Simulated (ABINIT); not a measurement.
# A GW chain in ABINIT: Ca2Pb (Fm-3m), part 2 of 2

Aim: the G0W0 gap of Ca2Pb (Fm-3m) on LDA, step by step.

ABINIT 10.8.3; LDA and many-body steps on it, plane waves. Known limits of the many-body steps: not at the basis limit; exchange with frozen shells missing; mesh may overstate the screening; no spin-orbit coupling; coarse k mesh.

So far. Step 2 (Ground state): The gap is indirect, with the least direct gap 0.05 eV higher. Step 3 (Empty states on the mesh, 2×2×2 mesh, 68 bands): On this mesh the gap is 0.672 eV.

## 4. Screening, 2×2×2 mesh, 62 bands, screening to 87.1 eV

The RPA dielectric matrix is built and inverted for each q.

This step: RPA screening on LDA, plane waves, norm-conserving pseudopotentials.

run.abi

```
acell 3*1.0 Angstrom
rprim 
  0.000000000000 3.801573480000 3.801573480000
  3.801573480000 0.000000000000 3.801573480000
  3.801573480000 3.801573480000 0.000000000000
ntypat 2
znucl 20 82
natom 3
typat 1 1 2
xred 
  0.750000000000 0.750000000000 0.750000000000
  0.250000000000 0.250000000000 0.250000000000
  0.000000000000 0.000000000000 0.000000000000
pp_dirpath "pseudos"
pseudos "Ca.upf, Pb.upf"
ecut 30
ngkpt 2 2 2
nshiftk 1
shiftk 0 0 0
kptopt 1
chksymbreak 0
istwfk *1
occopt 1
irdwfk 1
optdriver 3
nband 62
ecuteps 3.2
inclvkb 2
awtr 1
symchi 1
indata_prefix "in"
outdata_prefix "out"
tmpdata_prefix "tmp"
```

Run with:

```
> OMP_NUM_THREADS=1 mpirun -n 4 abinit run.abi > log
```

Numbers of over 12 decimals in the logs are rounded to 6 here.

What it wrote:

```text
.Version 10.8.3 of ABINIT. v10.8.2 released Aug 2026.

 Symmetries : space group Fm -3 m (#225); Bravais cF (face-center cubic)
[... echo of the input left out ...]
== DATASET  1 ==================================================================
-   mpi_nproc: 4, omp_nthreads: 1 (-1 if OMP is not activated)

--- !DatasetInfo
iteration_state: {dtset: 1, }
dimensions: {natom: 3, nkpt: 3, mband: 62, nsppol: 1, nspinor: 1, nspden: 1, mpw: 5817, }
cutoff_energies: {ecut:  30.0, pawecutdg:  -1.0, }
electrons: {nelect:   3.40000000E+01, charge:   0.00000000E+00, occopt:   1.00000000E+00, tsmear:   1.00000000E-02, }

 SCREENING: Calculation of the susceptibility and dielectric matrices

 Based on a program developped by R.W. Godby, V. Olevano, G. Onida, and L. Reining.
 Incorporated in ABINIT by V. Olevano, G.-M. Rignanese, and M. Torrent.
.Using double precision arithmetic ; gwpc =  8

[... cell and pseudopotentials left out ...]
--------------------------------------------------------------------------------

 ==== K-mesh for the wavefunctions ====
 Number of points in the irreducible wedge :     3
[... list of points left out ...]
 Together with 48 symmetry operations and time-reversal symmetry
 yields     8 points in the full Brillouin Zone.

 ==== Q-mesh for the screening function ====
 Number of points in the irreducible wedge :     3
[... list of points left out ...]
 Together with 48 symmetry operations and time-reversal symmetry
 yields     8 points in the full Brillouin Zone.

 setmesh: FFT mesh size selected  =    36x   36x   36
          total number of points  =        46656

 vcoul_init : cutoff-mode = AUXILIARY_FUNCTION
 q-points for optical limit:   1
     1)      0.000010    0.000020    0.000030

- screening: taking advantage of time-reversal symmetry
- Maximum band index for partially occupied states nbvw = 17
- Remaining bands to be divided among processors   nbcw = 45
- Number of bands treated by each node ~11

 Number of electrons calculated from density =   34.0000; Expected =   34.0000
 average of density, n =  0.045852
 r_s =    1.7332
 omega_plasma =   20.6555 [eV]

 calculating chi0 at frequencies [eV] :
  1    0.000000E+00    0.000000E+00
  2    0.000000E+00    2.065555E+01

--------------------------------------------------------------------------------
  q-point number  1        q = ( 0.000000, 0.000000, 0.000000) [r.l.u.]
--------------------------------------------------------------------------------
[... chi0 elements left out ...]
 For q-point:  0.000010 0.000020 0.000030
  dielectric constant =  59.4731
  dielectric constant without local fields =  77.5808

  Average fulfillment of the sum rule on Im[epsilon] for q-point    1 :     45.86  [%]
[... wings left out ...]
  q-point number  2        q = ( 0.500000, 0.000000, 0.000000) [r.l.u.]
--------------------------------------------------------------------------------
[... chi0 elements left out ...]
  Average fulfillment of the sum rule on Im[epsilon] for q-point    2 :     54.15  [%]

 [... 1 further q-points ...]
```

It took 4.8 s on 4 MPI ranks of Arm Neoverse V2, shared host; peak memory 0.62 GiB.

This step gave:

```
ε∞ with local fields, on this mesh, along the program's q direction : 59.47
the same without local fields                                       : 77.58
plasma frequency                                                    : 20.66 eV
plane waves in the screening matrix                                 : 181
```

Local fields lower ε∞ by 23 %. On a Γ-centred mesh this coarse the value itself is usually too large, while a short band sum pulls it down.

## 5. Self-energy, 2×2×2 mesh, 62 bands, screening to 87.1 eV

The self-energy is evaluated for the states that the input lists, and the levels follow from it, in one-shot runs by the linearised quasiparticle equation.

This step: G0W0 on LDA, plane waves, norm-conserving pseudopotentials.

Edit run.abi of step 4 so:

```diff
@@ -24,8 +24,19 @@
 irdwfk 1
-optdriver 3
+optdriver 4
 nband 62
+gwcalctyp 0
+ecutsigx 30
+symsigma 1
+nkptgw 3
+kptgw 
+  0.5000000000 0.0000000000 0.0000000000
+  0.5000000000 0.5000000000 0.0000000000
+  0.0000000000 0.0000000000 0.0000000000
+bdgw 
+  16 20
+  16 19
+  15 20
 ecuteps 3.2
-inclvkb 2
-awtr 1
-symchi 1
+irdscr 1
+ppmodel 1
 indata_prefix "in"
```

What it wrote:

```text
.Version 10.8.3 of ABINIT. v10.8.2 released Aug 2026.

 Symmetries : space group Fm -3 m (#225); Bravais cF (face-center cubic)
[... echo of the input left out ...]
== DATASET  1 ==================================================================
-   mpi_nproc: 4, omp_nthreads: 1 (-1 if OMP is not activated)

--- !DatasetInfo
iteration_state: {dtset: 1, }
dimensions: {natom: 3, nkpt: 3, mband: 62, nsppol: 1, nspinor: 1, nspden: 1, mpw: 5817, }
cutoff_energies: {ecut:  30.0, pawecutdg:  -1.0, }
electrons: {nelect:   3.40000000E+01, charge:   0.00000000E+00, occopt:   1.00000000E+00, tsmear:   1.00000000E-02, }

 SIGMA: Calculation of the GW corrections

 Based on a program developped by R.W. Godby, V. Olevano, G. Onida, and L. Reining.
 Incorporated in ABINIT by V. Olevano, G.-M. Rignanese, and M. Torrent.
.Using double precision arithmetic ; gwpc =  8

[... cell and pseudopotentials left out ...]
--------------------------------------------------------------------------------

 ==== K-mesh for the wavefunctions ====
 Number of points in the irreducible wedge :     3
[... list of points left out ...]
 Together with 48 symmetry operations and time-reversal symmetry
 yields     8 points in the full Brillouin Zone.

 ==== Q-mesh for screening function ====
 Number of points in the irreducible wedge :     3
[... list of points left out ...]
 Together with 48 symmetry operations and time-reversal symmetry
 yields     8 points in the full Brillouin Zone.

 vcoul_init : cutoff-mode = AUXILIARY_FUNCTION
 q-points for optical limit:   1
     1)      0.000010    0.000020    0.000030
 setmesh: FFT mesh size selected  =    50x   50x   50
          total number of points  =       125000

 Number of electrons calculated from density =   34.0000; Expected =   34.0000
 average of density, n =  0.045852
 r_s =    1.7332
 omega_plasma =   20.6555 [eV]

 === KS Band Gaps ===
  >>>> For spin  1
   Minimum direct gap =   0.7222 [eV], located at k-point      :   0.5000  0.5000  0.0000
   Fundamental gap    =   0.6721 [eV], Top of valence bands at :   0.5000  0.0000  0.0000
                                       Bottom of conduction at :   0.5000  0.5000  0.0000
 SIGMA fundamental parameters:
 PLASMON POLE MODEL  1
 number of plane-waves for SigmaX                 5817
 number of plane-waves for SigmaC and W            181
 number of plane-waves for wavefunctions          5817
 number of bands                                    62
 number of independent spin polarizations            1
 number of spinorial components                      1
 number of k-points in IBZ                           3
 number of q-points in IBZ                           3
 number of symmetry operations                      48
 number of k-points in BZ                            8
 number of q-points in BZ                            8
 number of frequencies for dSigma/dE                 9
 frequency step for dSigma/dE [eV]                0.25
 number of omega for Sigma on real axis              0
 max omega for Sigma on real axis  [eV]           0.00
 zcut for avoiding poles [eV]                     0.10

 EPSILON^-1 parameters (SCR file):
 dimension of the eps^-1 matrix on file            181
 dimension of the eps^-1 matrix used               181
 number of plane-waves for wavefunctions          5817
 number of bands                                    62
 number of q-points in IBZ                           3
 number of frequencies                               2
 number of real frequencies                          1
 number of imag frequencies                          1

 matrix elements of self-energy operator (all in [eV])

 Perturbative Calculation

--- !SelfEnergy_ee
iteration_state: {dtset: 1, }
kpoint     : [   0.500,    0.000,    0.000, ]
spin       : 1
KS_gap     :    2.080
QP_gap     :    2.711
Delta_QP_KS:    0.631
data: !SigmaeeData |
     Band     E0 <VxcDFT>   SigX SigC(E0)      Z dSigC/dE  Sig(E)    E-E0       E
       16   3.272 -10.570 -11.729   1.385   0.787  -0.270 -10.393   0.178   3.450
       17   3.272 -10.570 -11.729   1.385   0.787  -0.270 -10.393   0.178   3.450
       18   5.351  -9.165  -4.494  -3.635   0.781  -0.281  -8.357   0.809   6.160
       19   5.525 -10.666  -5.051  -4.030   0.762  -0.312  -9.458   1.209   6.733
       20   5.525 -10.666  -5.051  -4.030   0.762  -0.312  -9.458   1.209   6.733

--- !SelfEnergy_ee
iteration_state: {dtset: 1, }
kpoint     : [   0.500,    0.500,    0.000, ]
spin       : 1
KS_gap     :    0.722
QP_gap     :    1.439
Delta_QP_KS:    0.716
data: !SigmaeeData |
     Band     E0 <VxcDFT>   SigX SigC(E0)      Z dSigC/dE  Sig(E)    E-E0       E
       16   3.222  -9.967 -11.595   1.546   0.789  -0.267 -10.032  -0.065   3.157
       17   3.222  -9.967 -11.595   1.546   0.789  -0.267 -10.032  -0.065   3.157
       18   3.944  -7.924  -3.696  -3.405   0.791  -0.264  -7.273   0.651   4.595
       19   4.752 -10.350  -5.027  -3.840   0.767  -0.304  -9.213   1.137   5.889

--- !SelfEnergy_ee
iteration_state: {dtset: 1, }
kpoint     : [   0.000,    0.000,    0.000, ]
spin       : 1
KS_gap     :    1.100
QP_gap     :    1.457
Delta_QP_KS:    0.357
data: !SigmaeeData |
     Band     E0 <VxcDFT>   SigX SigC(E0)      Z dSigC/dE  Sig(E)    E-E0       E
       15   3.056 -10.529 -11.430   1.252   0.790  -0.266 -10.252   0.277   3.333
       16   3.056 -10.529 -11.430   1.252   0.790  -0.266 -10.252   0.277   3.333
       17   3.056 -10.529 -11.430   1.252   0.790  -0.266 -10.252   0.277   3.333
       18   4.156  -8.714  -4.718  -3.204   0.801  -0.248  -8.080   0.634   4.790
       19   5.088 -11.732  -5.682  -4.105   0.759  -0.317 -10.255   1.477   6.565
       20   5.088 -11.732  -5.682  -4.105   0.759  -0.317 -10.255   1.477   6.565

 New Fermi energy :        1.478238E-01 Ha ,    4.022490E+00 eV

 === QP Band Gaps ===
  >>>> For spin  1
   Minimum direct gap =   1.4385 [eV], located at k-point      :   0.5000  0.5000  0.0000
   Fundamental gap    =   1.1456 [eV], Top of valence bands at :   0.5000  0.0000  0.0000
                                       Bottom of conduction at :   0.5000  0.5000  0.0000

== END DATASET(S) ==============================================================
================================================================================

 -outvars: echo values of variables after computation  --------
           etotal      0.0000000000E+00
            nband          62
             nkpt           3
          spgroup         225
 [... the other variables as echoed above ...]

 Calculation completed.
```

The job ended after 4.4 s (4 MPI ranks; peak memory 0.82 GiB).

Numbers from this step:

```yaml
g0w0_gap_on_the_points_computed: 1.145 eV
starting_gap_on_the_mesh: 0.6721 eV
k_of_the_valence_top: 0.5, 0, 0
k_of_the_conduction_bottom: 0.5, 0.5, 0
z_at_the_valence_top: 0.787
z_at_the_conduction_bottom: 0.791
least_direct_g0w0_gap_on_the_computed_points: 1.438 eV
```

The gap on the mesh goes from 0.67 eV to 1.14 eV, a correction of +0.47 eV.

Limits: finite bands, cutoff and mesh; model gap, bands may invert with spin-orbit coupling; exchange with frozen shells missing; no spin-orbit coupling; coarse k mesh. v1 is the top filled band, c1 the lowest empty one. The levels before and after the correction (eV, zero at the valence-band top of each column):

```
           conduction bottom  valence top
Kohn-Sham               0.67         0.00
     G0W0               1.15         0.00
```

```
                       level  energy (eV)
Kohn-Sham    (0.5 0 0) v2-v1        0.000
Kohn-Sham       (0.5 0 0) c1        2.079
Kohn-Sham    (0.5 0 0) c2-c3        2.253
Kohn-Sham  (0.5 0.5 0) v2-v1       -0.050
Kohn-Sham     (0.5 0.5 0) c1        0.672
Kohn-Sham     (0.5 0.5 0) c2        1.481
     G0W0    (0.5 0 0) v2-v1        0.000
     G0W0       (0.5 0 0) c1        2.710
     G0W0    (0.5 0 0) c2-c3        3.283
     G0W0  (0.5 0.5 0) v2-v1       -0.293
     G0W0     (0.5 0.5 0) c1        1.145
     G0W0     (0.5 0.5 0) c2        2.439
```

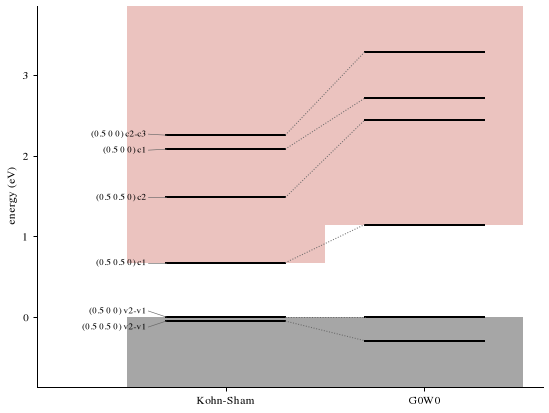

Levels before and after the correction. Shaded: valence and conduction bands.

## 6. Where the time went

Times are wall times on 4 MPI ranks of Arm Neoverse V2, shared host, good to a factor of about two.

```
                    step   time  share  memory (GiB)
            ground state   27 s   57 %          0.41
empty states on the mesh   11 s   24 %          0.32
               screening  4.8 s   10 %          0.62
             self-energy  4.4 s    9 %          0.82
```

## 7. What came out

```
LDA gap              : 0.67 eV, indirect
G0W0 gap on the mesh : 1.14 eV
GW settings          : 2×2×2 mesh, 62 bands, screening to 87.1 eV, Godby-Needs plasmon pole
known limits         : not at the basis limit; exchange with frozen shells missing; mesh may overstate the screening; no spin-orbit coupling; coarse k mesh
```

In words: G0W0 moves the gap on the mesh from 0.67 eV to 1.14 eV (+0.47 eV), with Z of 0.79 and 0.79 at the edges. Local fields lower the RPA ε∞ on this mesh from 77.58 to 59.47; a Γ-centred mesh this coarse tends to raise both, most where the direct gap is narrow, while a short band sum lowers them. The dearest step here is «ground state». Bands and cutoff are finite, so the gap is not at the basis limit. The miss can reach some tenths of an eV and take either sign; the mesh is an error of its own. The 2×2×2 mesh is coarse for this cell, which bears on the long-range parts of exchange and screening. Where an edge is built on 6p states of lead, bismuth or thallium, scalar-relativistic gaps usually stand too wide, by a few tenths to over one eV. The norm-conserving file of at least one element keeps a d shell over frozen s and p shells of the same row. Exchange with those shells is missing from the self-energy, an error of 0.3 to 0.9 eV in cases checked, whose sign depends on which edge lies on those atoms. The RPA ε∞ on this mesh reaches over 25; with a narrow direct gap a coarse mesh can overstate it, and the correction is then too small. The many-body steps are scalar-relativistic: spin-orbit coupling is not in them.

[Paths, hosts, dates, memory and timing lines, banners, echoed tables and standing remarks are left out of the program output.]

[Logs are printed without paths, hosts, clocks, repeated set-up lines and the standing remarks that a program may print on its own settings, such as how far it seeks lower states.]

[Runs of the session that timed out or met a known fault of the program may be left out.]

[Hosts, paths, dates, database ids (printed as entryN), source tags and the programs' standing remarks are cut or masked in the printed files.]

[G0W0 gaps are taken among the corrected bands and points alone; a level outside them can change the order at an edge.]

[Where the unnamed code stands beside ABINIT at settings called matched, ABINIT's density can come from a denser mesh and the files from another edition; pairs whose starting gaps differed by over 0.03 eV were left out, so agreement reads better than it is.]
